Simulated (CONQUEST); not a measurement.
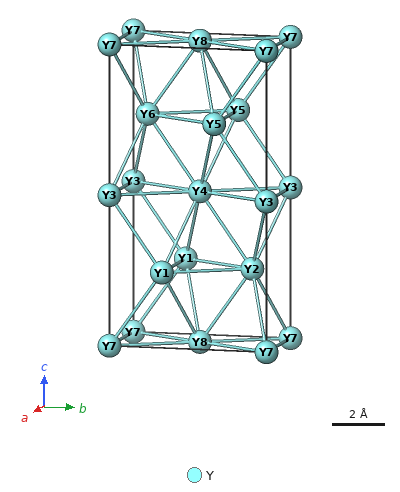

Fig. 1: The structure (ball-and-stick view of the cell of the calculation, seen slightly off an axis; atoms are numbered from 1 in the order of the input). Near neighbours in the crystal (not all of them lie inside the picture): Y has 12 Y at 3.63 to 3.64 Å.

# Single-point calculation, with input and output: Y

- system: Y (8 atoms in the cell)
- method: Kohn-Sham DFT of a periodic cell, PBE, PseudoDojo NC PBE, no spin polarisation (CONQUEST 1.3)

The structure derives from a Materials Project entry.

## Input file
```
IO.Title Y
IO.Coordinates coords.dat
IO.FractionalAtomicCoords T
IO.Iprint 2
IO.Iprint_init 1
General.NumberOfSpecies 1
General.PseudopotentialType hamann
AtomMove.TypeOfRun static
AtomMove.FullStress T
Grid.GridCutoff 120
DM.SolutionMethod diagon
Diag.MPMesh T
Diag.GammaCentred T
Diag.MPMeshX 7
Diag.MPMeshY 4
Diag.MPMeshZ 3
Diag.kT 0.00183747
minE.SCTolerance 1e-6
SC.MaxIters 100
IO.AtomChargeOutput T
IO.DumpChargeDensity T
IO.DumpESPot T
%block ChemicalSpeciesLabel
1 88.910 Y
%endblock
```

Hardware: 1 thread of Intel Xeon @ 2.60GHz (Ice Lake), 24 GiB of memory available, shared host.

Launched with:
```bash
OMP_NUM_THREADS=1 Conquest
```

## Output
```
Simulation cell dimensions:     6.8834 a0 x    11.9224 a0 x    22.3822 a0

      Atomic coordinates (a0)
         Atom         X         Y         Z  Species
            1    0.0000    3.9741    5.5955        1
            2    3.4417    9.9353    5.5955        1
            3    0.0000    0.0000   11.1911        1
            4    3.4417    5.9612   11.1911        1
            5    0.0000    7.9483   16.7866        1
            6    3.4417    1.9871   16.7866        1
            7    0.0000    0.0000    0.0000        1
            8    3.4417    5.9612    0.0000        1

         Monkhorst-Pack mesh:   7 x   4 x   3 gamma-centred
        This calculation includes non-local pseudopotentials,
         with a maximum core radius of      8.94382930

    Job title: Y
    Job to be run: static calculation

    Ground state search:
      Support functions represented with PAO basis
      1:1 PAO to SF mapping
      Non-spin-polarised electrons
      Solving for the K matrix using diagonalisation
      Using Fermi-Dirac smearing

    Integration grid size:     36 x   60 x  120

    Integration grid spacing:  0.191 a0 x 0.199 a0 x 0.187 a0

    Number of species:  1
    --------------------------------------------------------
    |   #  mass (au)  Charge (e)  SF Rad (a0)  NSF  Label  |
    --------------------------------------------------------
    |   1     88.910      11.000        9.339   19  Y      |
    --------------------------------------------------------
          SCF tolerance:                 0.00000100
          SCF iterations:               100

    The functional used will be GGA PBE96

           radial cut-off to be used is taken to be max PAO cut-off radius for this species:    8.943829

           greatest ang. mom. for making density from PAOs:  2
    Minimum blocs/proc is     4050. Maximum blocs/proc is     4050
    set_atom_dens: In set_atomic_density, electrons :      88.000000000000
 matrix_size & matrix_size_padH =          152         152

    Screened ion int: energy:    -236.486902186550 Ha

    new_SC_potl: Starting.  Tolerance:  0.10000E-05

    PulayMixSC: Starting Pulay mixing, A_up =  0.500 A_dn =  0.500
    PulayMixSC: Spin non-polarised calculation.
          Harris-Foulkes Energy            :      -326.334030915996209 Ha
          GroundState Energy (E-(1/2)TS)   :      -326.336086306364564 Ha
          Free Energy (E-TS)               :      -326.338141696732919 Ha
          DFT Total Energy                 :      -326.306534401986198 Ha
          Total number of electrons        :        87.999999999992113
    PulayMixSC: Pulay iteration     1 residual:              0.79191E-03
          Harris-Foulkes Energy            :      -326.317615353478914 Ha
          GroundState Energy (E-(1/2)TS)   :      -326.319668993618336 Ha
          Free Energy (E-TS)               :      -326.321722633757759 Ha
          DFT Total Energy                 :      -326.316100736406781 Ha
          Total number of electrons        :        88.000212750373663
    PulayMixSC: Pulay iteration     2 residual:              0.22565E-03
          Harris-Foulkes Energy            :      -326.317645484847958 Ha
          GroundState Energy (E-(1/2)TS)   :      -326.319661513130882 Ha
          Free Energy (E-TS)               :      -326.321677541413862 Ha
          DFT Total Energy                 :      -326.312312486514372 Ha
          Total number of electrons        :        88.000348196014443
    PulayMixSC: Pulay iteration     3 residual:              0.16026E-03
          Harris-Foulkes Energy            :      -326.317155645545085 Ha
          GroundState Energy (E-(1/2)TS)   :      -326.319211922205341 Ha
          Free Energy (E-TS)               :      -326.321268198865596 Ha
          DFT Total Energy                 :      -326.315097476714243 Ha
          Total number of electrons        :        88.000363968954687
    PulayMixSC: Pulay iteration     4 residual:              0.10206E-03
          Harris-Foulkes Energy            :      -326.316940807738717 Ha
          GroundState Energy (E-(1/2)TS)   :      -326.318983360241589 Ha
          Free Energy (E-TS)               :      -326.321025912744460 Ha
          DFT Total Energy                 :      -326.316940715187570 Ha
          Total number of electrons        :        88.000418693051230
    PulayMixSC: Pulay iteration     5 residual:              0.21901E-05
          Harris-Foulkes Energy            :      -326.316940695153505 Ha
          GroundState Energy (E-(1/2)TS)   :      -326.318983242587194 Ha
          Free Energy (E-TS)               :      -326.321025790020940 Ha
          DFT Total Energy                 :      -326.316940610487393 Ha
          Total number of electrons        :        88.000421250198997
    PulayMixSC: Pulay iteration     6 residual:              0.83953E-06
    PulayMixSC: Reached SCF tolerance of  0.83953E-06 after      6 iterations
      | Number of electrons      =        88.000421
      |* band energy as 2Tr[K.H] =       -84.140868455498136 Ha
      |  screened ion-ion energy =      -236.486902186549742 Ha
      |  Ha correction           =         1.820174769432056 Ha
      |  XC correction           =        -7.509314234591972 Ha
      | GS Energy as E-(1/2)TS   =      -326.318983242587194 Ha
      | Free Energy as E-TS      =      -326.321025790020940 Ha
      |* Harris-Foulkes energy   =      -326.316940695153505 Ha
      |* DFT total energy        =      -326.316940610487393 Ha
      |  estimated accuracy      =        -0.000000084666112 Ha

    force: Forces on atoms (Ha/a0)
    force:  Atom   X              Y              Z
    force:     1  -0.0000000007  -0.0000060053  -0.0000000006
    force:     2  -0.0000000007  -0.0000060111  -0.0000000006
    force:     3  -0.0000000000   0.0000000706  -0.0000058592
    force:     4  -0.0000000000   0.0000000709  -0.0000058595
    force:     5  -0.0000000006   0.0000058963   0.0000000006
    force:     6  -0.0000000005   0.0000058963   0.0000000006
    force:     7  -0.0000000000   0.0000000706   0.0000058592
    force:     8  -0.0000000000   0.0000000709   0.0000058595

    force: Maximum force :        0.00000601(Ha/a0) on atom         2 in y direction
    force: Force Residual:        0.00000591 Ha/a0
    force: Total stress:          1.33343340    -0.00000001    -0.00000000 GPa
                            -0.00000007     1.21280043    -0.00000000
                            -0.00000000    -0.00000000     2.00400053
    force: Average pressure:     -1.51674479 GPa

    force: Finished force
    get_E_and_F: Change in energy during last step of electronic optimisation:  0.11259E-06

    BIBLIOGRAPHY: Please consider citing the following references in the conquest.bib file

    CONQUEST:         Bowler2002pt, Miyazaki2004, Nakata2020
    Basis:            Bowler2019
    DM:               Bowler:2006xr
    Pseudopotentials: Hamann2013, Bowler2019
    XC functional:    Perdew1996
```

## File coords.dat
```
    6.8834108215     0.0000000000     0.0000000000
    0.0000000000    11.9224172735     0.0000000000
    0.0000000000     0.0000000000    22.3821625459
8
  0.0000000000   0.3333333330   0.2500000000 1 T T T
  0.5000000000   0.8333333330   0.2500000000 1 T T T
  0.0000000000   0.0000000000   0.5000000000 1 T T T
  0.5000000000   0.5000000000   0.5000000000 1 T T T
  0.0000000000   0.6666666670   0.7500000000 1 T T T
  0.5000000000   0.1666666670   0.7500000000 1 T T T
  0.0000000000   0.0000000000   0.0000000000 1 T T T
  0.5000000000   0.5000000000   0.0000000000 1 T T T
```

## Key numbers

```csv
quantity,value
outcome,converged
space group (tolerance 0.01 Å),P6₃/mmc (194)
electrons treated,88
free energy,−8879.6475 eV
Fermi energy,−5.494 eV
gap on the k-point mesh,none (metallic)
pressure,−1.52 GPa
largest force (length of the vector),under 0.001 eV/Å
wall time,2.6 min
peak memory,2.7 GiB
```
